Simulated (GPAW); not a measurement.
# Li on a Na site in NaTaO3: the Li K absorption edge

What would an atomic-resolution core-loss or X-ray measurement see at and around this defect? System: Li on a Na site in NaTaO3.

Main program and level: GPAW 26.7.0; X-ray absorption from dipole matrix elements to empty bands, plane-wave PAW PBE, without spin-orbit coupling.

### Step 1. Starting point

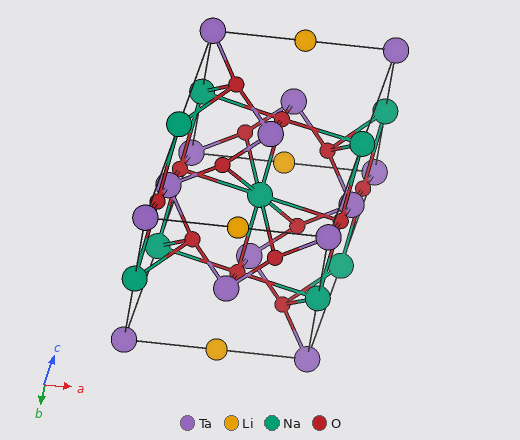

The cell as given, from a free direction (tantalum purple, lithium orange, sodium teal, oxygen red). Bonds to atoms that aren't drawn are left out. Some periodic images of atoms are drawn too.

The cell holds 20 atoms: 4 Ta, 1 Li, 3 Na and 12 O. Its edges and angles: a = 6.803 Å, b = 6.803 Å, c = 6.803 Å, α = 109.3°, β = 70.5°, γ = 70.5°. It derives from NaTaO3. Li on a Na site, neutral, in a 20-site supercell of NaTaO3.

Structure file:

```cif
data_structure
_symmetry_space_group_name_H-M 'P 1'
_symmetry_Int_Tables_number 1
_cell_length_a 6.8028
_cell_length_b 6.8028
_cell_length_c 6.8028
_cell_angle_alpha 109.350
_cell_angle_beta 70.468
_cell_angle_gamma 70.468
_cell_volume 242.35
loop_
_atom_site_label
_atom_site_type_symbol
_atom_site_fract_x
_atom_site_fract_y
_atom_site_fract_z
_atom_site_occupancy
Ta1 Ta 0.50000 0.00000 0.50000 1
Ta2 Ta 0.50000 0.50000 0.00000 1
Ta3 Ta 0.00000 0.00000 0.00000 1
Ta4 Ta 0.00000 0.50000 0.50000 1
Li5 Li 0.50565 0.99871 0.99938 1
Na6 Na 0.50000 0.50000 0.50000 1
Na7 Na 0.00000 0.50000 0.00000 1
Na8 Na 0.00000 0.00000 0.50000 1
O9 O 0.76939 0.97517 0.25223 1
O10 O 0.77410 0.47590 0.75000 1
O11 O 0.72520 0.74795 0.52013 1
O12 O 0.72801 0.24570 0.02224 1
O13 O 0.22224 0.02308 0.75110 1
O14 O 0.22590 0.52410 0.25000 1
O15 O 0.27492 0.25304 0.47554 1
O16 O 0.27303 0.75239 0.97561 1
O17 O 0.50042 0.25566 0.74632 1
O18 O 0.49833 0.74632 0.24756 1
O19 O 0.00347 0.25152 0.25115 1
O20 O 0.00000 0.75000 0.75000 1
```

### Step 2. Relaxation

The cell was built by hand, so its atoms are relaxed first: near-edge features follow bond lengths closely.

relax.py

```python
import numpy as np
from ase import Atoms
from ase.parallel import parprint, paropen
from gpaw import GPAW, PW, FermiDirac, Mixer, MixerDif, setup_paths
from ase.optimize import BFGS

atoms = Atoms('Ta4LiNa3O12',
    cell=[[5.5503, 0, 3.9335],
     [0, 5.5503, 3.9335],
     [0, -5.5503, 3.9335]],
    scaled_positions=[[0.5, 0, 0.5],
     [0.5, 0.5, 0],
     [0, 0, 0],
     [0, 0.5, 0.5],
     [0.505647, 0.998707, 0.999383],
     [0.5, 0.5, 0.5],
     [0, 0.5, 0],
     [0, 0, 0.5],
     [0.7693871, 0.9751707, 0.2522306],
     [0.7741, 0.4759, 0.75],
     [0.7252016, 0.747949, 0.5201257],
     [0.7280133, 0.2457018, 0.0222365],
     [0.2222386, 0.0230829, 0.7511041],
     [0.2259, 0.5241, 0.25],
     [0.2749242, 0.2530354, 0.4755409],
     [0.2730324, 0.7523865, 0.9756053],
     [0.5004193, 0.2556579, 0.7463234],
     [0.4983254, 0.7463192, 0.2475594],
     [0.0034673, 0.2515218, 0.2511529],
     [0, 0.75, 0.75]],
    pbc=True)
atoms.calc = GPAW(legacy_gpaw=True, mode=PW(450, force_complex_dtype=True), xc='PBE', setups={},
    kpts={'size': (3, 3, 3), 'gamma': True}, occupations=FermiDirac(0.08),
    charge=0, mixer=Mixer(0.1, 5, 50), maxiter=150,
    convergence={'density': 0.0001, 'eigenstates': 1e-6}, txt='relax.txt')
steps = []
opt = BFGS(atoms, logfile='-')
opt.attach(lambda: steps.append([atoms.get_potential_energy(), float(np.linalg.norm(atoms.get_forces(), axis=1).max())]))
done = opt.run(fmax=0.06, steps=35)
out = dict(done=bool(done), steps=steps, frac=atoms.get_scaled_positions().tolist())
import json
with paropen('out.json', 'w') as f:
    json.dump(out, f)
```

Run with:

```console
$ OMP_NUM_THREADS=1 mpirun -n 4 gpaw python relax.py
```

Numbers of over 12 decimals in the logs are rounded to 6 here.

What it wrote:

```text
Input parameters:
  convergence: {density: 0.0001,
                eigenstates: 1e-06}
  kpts: {gamma: True,
         size: (3, 3, 3)}
  maxiter: 150
  mixer: {backend: pulay,
          beta: 0.1,
          method: separate,
          nmaxold: 5,
          weight: 50}
  mode: {ecut: 450.000000,
         force_complex_dtype: True,
         name: pw}
  occupations: {fixmagmom: False,
                name: fermi-dirac,
[...]
Forces in eV/Ang:
[...]
18 O     0.01434    0.00583   -0.01243
 19 O     0.02134    0.00414   -0.04814
Step     Time          Energy          fmax
BFGS:    0 02:41:42     -149.143567        0.849672
BFGS:    1 02:42:08     -149.185246        0.515507
BFGS:    2 02:42:33     -149.226106        0.311916
BFGS:    3 02:42:56     -149.240503        0.304885
[...]
BFGS:   29 02:53:32     -149.871702        0.103679
BFGS:   30 02:53:49     -149.872947        0.054619
[key lines of the parts left out:]
Converged after 5 iterations.
Dipole moment: (-4.161727, 0.819896, -1.721907) |e|*Ang
Free energy:   -149.872947
Fermi level: 5.28787
```

Run time: 13 min. Hardware: 4 MPI ranks of Intel Xeon Platinum 8488C (Sapphire Rapids), shared host; peak memory 0.39 GiB; 53 min of CPU time.

In 30 steps the energy fell by 729 meV (energies extrapolated to zero smearing) and the largest force to 0.055 eV/Å. Atom 15 (O; the text counts from 1, the script from 0) is among those that moved most, by 0.42 Å.

### Step 3. Ground state of the crystal

A plain self-consistent run shows whether there is a gap, which decides the set-up of the core-hole run.

scf.py

```python
import numpy as np
from ase import Atoms
from ase.parallel import parprint, paropen
from gpaw import GPAW, PW, FermiDirac, Mixer, MixerDif, setup_paths
from gpaw.test import gen
setup_paths.insert(0, '.')
gen('Li', name='nch1s', xcname='PBE', corehole=(1, 0, 0), write_xml=True)
from gpaw.mpi import world
world.barrier()

atoms = Atoms('Ta4LiNa3O12',
    cell=[[5.5503, 0, 3.9335],
     [0, 5.5503, 3.9335],
     [0, -5.5503, 3.9335]],
    scaled_positions=[[0.5039057, 0.9961724, 0.5036049],
     [0.5056511, 0.4920981, 0.997882],
     [0.00893, 0.9964645, 0.9993163],
     [0.0080401, 0.4930088, 0.495674],
     [0.521987, 0.0073491, 0.0159062],
     [0.5072675, 0.4937851, 0.4970007],
     [0.0015328, 0.4994993, 0.9994925],
     [0.0064279, 0.9946248, 0.4961305],
     [0.7891661, 0.9639628, 0.2543051],
     [0.7918777, 0.4485045, 0.7416521],
     [0.7006035, 0.7959104, 0.5883756],
     [0.6988084, 0.2062034, 0.0012905],
     [0.1997073, 0.0414562, 0.742348],
     [0.2010168, 0.5521009, 0.2545263],
     [0.2946417, 0.2063267, 0.4049898],
     [0.2917547, 0.7944562, 0.9967684],
     [0.4523101, 0.2973332, 0.7466244],
     [0.5363697, 0.7093274, 0.2504801],
     [0.9472753, 0.297432, 0.2525407],
     [0.0381438, 0.7099643, 0.7491986]],
    pbc=True)
atoms.calc = calc = GPAW(legacy_gpaw=True, mode=PW(450, force_complex_dtype=True), xc='PBE', setups={4: 'nch1s'},
    kpts={'size': (3, 3, 3), 'gamma': True}, occupations=FermiDirac(0.05),
    charge=0, mixer=Mixer(0.1, 5, 50), maxiter=150,
    convergence={'density': 0.0001, 'eigenstates': 1e-6}, txt='scf.txt')
energy = atoms.get_potential_energy() + calc.get_reference_energy()
ef = calc.get_fermi_level()
out = dict(energy=energy, fermi=ef, forces=atoms.get_forces().tolist())
parprint(f'all-electron energy {energy:.4f} eV, Fermi level {ef:.4f} eV')
ev = np.array([[calc.get_eigenvalues(k, s) for k in range(len(calc.get_ibz_k_points()))] for s in range(calc.get_number_of_spins())])
out['homo'], out['lumo'], out['counts'] = ev[ev < ef].max(), ev[ev > ef].min(), sorted(set((ev < ef).sum((0, 2)).tolist()))
out['filled'] = (ev[:, 0] < ef).sum(1).tolist()
import json
with paropen('out.json', 'w') as f:
    json.dump(out, f)
```

Run with:

```console
$ OMP_NUM_THREADS=1 mpirun -n 4 gpaw python scf.py
```

What it wrote:

```text
Input parameters:
  convergence: {density: 0.0001,
                eigenstates: 1e-06}
  kpts: {gamma: True,
         size: (3, 3, 3)}
  maxiter: 150
  mixer: {backend: pulay,
          beta: 0.1,
          method: separate,
          nmaxold: 5,
          weight: 50}
  mode: {ecut: 450.000000,
         force_complex_dtype: True,
         name: pw}
  occupations: {fixmagmom: False,
                name: fermi-dirac,
                width: 0.05}
  setups: {4: nch1s}
  xc: PBE

Initialize ...

[... PAW data sets ...]

Reference energy: -1734638.612554  # eV

Spin-paired calculation

[... convergence settings ...]
Symmetries present (total): 1
  [... symmetry matrices ...]

27 k-points: 3 x 3 x 3 Monkhorst-Pack grid
14 k-points in the irreducible part of the Brillouin zone
       k-points in crystal coordinates                weights
   0:     0.00000000    0.00000000    0.00000000          1/27
   1:     0.00000000    0.00000000    0.33333333          2/27
   2:     0.00000000    0.33333333   -0.33333333          2/27
   3:     0.00000000    0.33333333    0.00000000          2/27
   4:     0.00000000    0.33333333    0.33333333          2/27
   5:     0.33333333   -0.33333333   -0.33333333          2/27
   6:     0.33333333   -0.33333333    0.00000000          2/27
   7:     0.33333333   -0.33333333    0.33333333          2/27
   8:     0.33333333    0.00000000   -0.33333333          2/27
   9:     0.33333333    0.00000000    0.00000000          2/27
          ...
  13:     0.33333333    0.33333333    0.33333333          2/27

Wave functions: Plane wave expansion
  Cutoff energy: 450.000 eV
  Number of coefficients (min, max): 5242, 5281
  Pulay-stress correction: 0.000000 eV/Ang^3 (de/decut=0.000000)
  Using FFTW library
  Wavefunction extrapolation:
    Improved wavefunction reuse through dual PAW basis

Occupation numbers: Fermi-Dirac:
  width: 0.0500  # eV

Eigensolver
   Davidson(niter=2)

Densities:
  Coarse grid: 35*35*35 grid
  Fine grid: 70*70*70 grid
  Total Charge: 0.000000

Density mixing:
  Method: separate
  Backend: pulay
  Linear mixing parameter: 0.1
  old densities: 5
  Width of damping distribution: 1.1
  Damping of long wavelength oscillations: 50

[... Hamiltonian set-up ...]
Number of atoms: 20
Number of atomic orbitals: 125
Number of bands in calculation: 92
Number of valence electrons: 146
Bands to converge: occupied

... initialized

Initializing position-dependent things.

Density initialized from atomic densities
Creating initial wave functions:
  92 bands from LCAO basis set

                       O
                  TaO
          Ta
           NaO    OO
               Ta
          O     Na     O
        Na   OO
          Ta        O
             O
          O      Li

Atomic positions and initial magnetic moments

Positions:
   0 Ta     2.796828    2.733897    7.881487    ( 0.0000,  0.0000,  0.0000)
   1 Ta     2.806515   -2.807252    7.849815    ( 0.0000,  0.0000,  0.0000)
   2 Ta     0.049564   -0.015828    7.885530    ( 0.0000,  0.0000,  0.0000)
   3 Ta     0.044625   -0.014793    3.920610    ( 0.0000,  0.0000,  0.0000)
   4 Li     2.897184   -0.047494    2.144711    ( 0.0000,  0.0000,  0.0000)
   5 Na     2.815487   -0.017848    5.892593    ( 0.0000,  0.0000,  0.0000)
   6 Na     0.008507   -2.775112    5.902314    ( 0.0000,  0.0000,  0.0000)
[...]
17 O      2.977013    2.546740    5.885213    ( 0.0000,  0.0000,  0.0000)
  18 O      5.257662    0.249160    5.889425    ( 0.0000,  0.0000,  0.0000)
  19 O      0.211710   -0.217762    5.889656    ( 0.0000,  0.0000,  0.0000)

Unit cell:
           periodic     x           y           z      points  spacing
  1. axis:    yes    5.550300    0.000000    3.933500    35     0.1586
  2. axis:    yes    0.000000    5.550300    3.933500    35     0.1588
  3. axis:    yes    0.000000   -5.550300    3.933500    35     0.1588

  Lengths:   6.802812   6.802812   6.802812
  Angles:  109.349566  70.467918  70.467918

Effective grid spacing dv^(1/3) = 0.1781

iter:   1  -170.111276
iter:   2  -159.263858   -0.82  -0.91
iter:   3  -149.834006   -0.08  -1.02
iter:   4  -150.223104   -1.50  -1.41
iter:   5  -149.941828   -1.67  -1.42
iter:   6  -150.012536   -1.36  -1.99
iter:   7  -149.925973   -2.59  -2.18
iter:   8  -149.903051   -3.65  -2.35
iter:   9  -149.953762c  -2.93  -2.43
iter:  10  -149.944448c  -3.78  -2.24
iter:  11  -149.885954c  -2.55  -2.27
iter:  12  -149.886437c  -3.07  -2.58
iter:  13  -149.885480c  -4.17  -2.75
iter:  14  -149.883349c  -4.07  -2.85
iter:  15  -149.883427c  -4.90  -3.33
iter:  16  -149.883375c  -5.78  -3.41
iter:  17  -149.883384c  -5.59  -3.53
iter:  18  -149.883408c  -6.08c -3.75
iter:  19  -149.883410c  -6.91c -4.00
iter:  20  -149.883408c  -6.83c -4.19c

Converged after 20 iterations.

Dipole moment: (-4.161145, 0.820357, -1.719985) |e|*Ang

Energy contributions relative to reference atoms: (reference = -1734638.612554)

Kinetic:        +62.437585
Potential:      -82.072239
External:        +0.000000
XC:            -130.028986
Entropy (-ST):   -0.000000
Local:           -0.219768
SIC:             +0.000000
--------------------------
Free energy:   -149.883408
Extrapolated:  -149.883408

Showing only first 2 kpts
 Kpt  Band  Eigenvalues  Occupancy
  0    71      3.77228    2.00000
  0    72      4.01901    2.00000
  0    73      6.41731    0.00000
  0    74      6.75924    0.00000

  1    71      3.67947    2.00000
  1    72      3.78472    2.00000
  1    73      7.32218    0.00000
  1    74      7.44009    0.00000

Fermi level: 5.28973

Gap: 2.320 eV
Transition (v -> c):
  (s=0, k=7, n=72, [0.33, -0.33, 0.33]) -> (s=0, k=0, n=73, [0.00, 0.00, 0.00])
Direct/indirect transitions are different
Direct gap: 2.398 eV
Transition at: (s=0, k=0, n=72, [0.00, 0.00, 0.00])

Forces in eV/Ang:
  0 Ta    0.02248   -0.01054    0.01541
  1 Ta   -0.03584    0.00451    0.01742
  2 Ta    0.01820   -0.01759    0.01020
  3 Ta   -0.00411   -0.00267    0.01265
  4 Li   -0.00795   -0.02487   -0.03478
  5 Na   -0.03108   -0.01336    0.01324
  6 Na   -0.00959    0.00460    0.00737
[...]
17 O     0.00701   -0.01918    0.00395
 18 O     0.01963    0.00227   -0.01187
 19 O     0.01484    0.00306   -0.04702
Scalar-relativistic atomic PBE calculation for Li (Lithium, Z=3)
Core hole in 1s state (1s occupation: 2.0)
300 radial gridpoints.
|------------------------------------------------|
|------------------------------------------------|
[... the atom generator's iteration count ...]

Energy contributions:
-------------------------
Kinetic:       +7.404214
XC:            -1.787076
Potential:    -13.069454
-------------------------
Total:         -7.452316

state      eigenvalue         ekin         rmax
-----------------------------------------------
1s^2.0 :    -1.905612     3.585908        0.361
2s^1.0 :    -0.105634     0.232398        3.134
2p^0.0 :    -0.040062     0.135543        3.841
-----------------------------------------------
(units: Bohr and Hartree)

Generating PAW setup
Kinetic energy of the core from tauc = 7.172750
Cutoffs:
rc(s)=2.000
rc(p)=2.000
rc(d)=2.000
rc(vbar)=1.800
rc(comp)=2.000
rc(nct)=2.000

Kinetic energy of the core states: 7.171816
Charge: 0.0
Core electrons: 2.0
Valence electrons: 1.0
Pseudo-core charge: 0.160290
Shape function alpha=2.500
Pseudo-electron charge 1.157039
state    eigenvalue         norm
--------------------------------
2s(1) :    -0.105634     0.996748
*s    :     0.894366
2p(0) :    -0.040062     0.995801
*p    :     0.959938
*d    :     0.000000
--------------------------------

Diagonalizing with gridspacing h=0.050

state   all-electron     PAW
-------------------------------
2s:      -0.105634    -0.105613
2p:      -0.040062    -0.039956
*d:                    0.026585
*f:                    0.060870
-------------------------------
all-electron energy -1734788.4960 eV, Fermi level 5.2897 eV
```

Run time: 75 s. Hardware: 4 MPI ranks; peak memory 0.37 GiB.

The mesh shows a gap of 2.32 eV. The excited electron is kept all the same, which keeps the cell neutral.

### Step 4. Cell without a hole, the energy reference

The photon energy needs a difference of total energies, so the cell and mesh of the coming hole run are first run without a hole.

Edit scf.py of step 3 so:

```diff
@@ -36,3 +36,3 @@
 atoms.calc = calc = GPAW(legacy_gpaw=True, mode=PW(450, force_complex_dtype=True), xc='PBE', setups={4: 'nch1s'},
-    kpts={'size': (3, 3, 3), 'gamma': True}, occupations=FermiDirac(0.05),
+    kpts={'size': (2, 2, 2), 'gamma': True}, occupations=FermiDirac(0.02),
     charge=0, mixer=Mixer(0.1, 5, 50), maxiter=150,
```

What it wrote:

```text
Input parameters:
  convergence: {density: 0.0001,
                eigenstates: 1e-06}
  kpts: {gamma: True,
         size: (2, 2, 2)}
  maxiter: 150
  mixer: {backend: pulay,
          beta: 0.1,
          method: separate,
          nmaxold: 5,
          weight: 50}
  mode: {ecut: 450.000000,
         force_complex_dtype: True,
         name: pw}
  occupations: {fixmagmom: False,
                name: fermi-dirac,
[...]
2s(1) :    -0.105634     0.996748
*s    :     0.894366
2p(0) :    -0.040062     0.995801
*p    :     0.959938
*d    :     0.000000
--------------------------------

Diagonalizing with gridspacing h=0.050

state   all-electron     PAW
-------------------------------
2s:      -0.105634    -0.105613
2p:      -0.040062    -0.039956
*d:                    0.026585
*f:                    0.060870
-------------------------------
all-electron energy -1734788.4248 eV, Fermi level 4.7154 eV
[key lines of the parts left out:]
Converged after 21 iterations.
Dipole moment: (-4.160298, 0.819581, -1.719603) |e|*Ang
Free energy:   -149.812224
Fermi level: 4.71544
```

It took 46 s on 4 MPI ranks; peak memory 0.35 GiB; 3 min of CPU time.

Reference energy: -1734788.425 eV with the cores included.

(Part 1 of 3 ends here.)

[Banner, clock and machine lines of the logs are left out without a mark of their own.]

[Logs are printed without paths, hosts, clocks, repeated set-up lines and the standing remarks that a program may print on its own settings, such as how far it seeks lower states.]

[Hosts, paths, dates, database ids (printed as entryN), source tags and the programs' standing remarks are cut or masked in the printed files.]

[Lists of maxima count a maximum above −3 eV only where it reaches 4 % of the highest in the window and stands out from its surroundings by 2 % of it (1.5 % where it reaches 55 %); shoulders and weaker maxima are passed over, and of the rest the first, up to two pre-edge ones and the few strongest are named.]
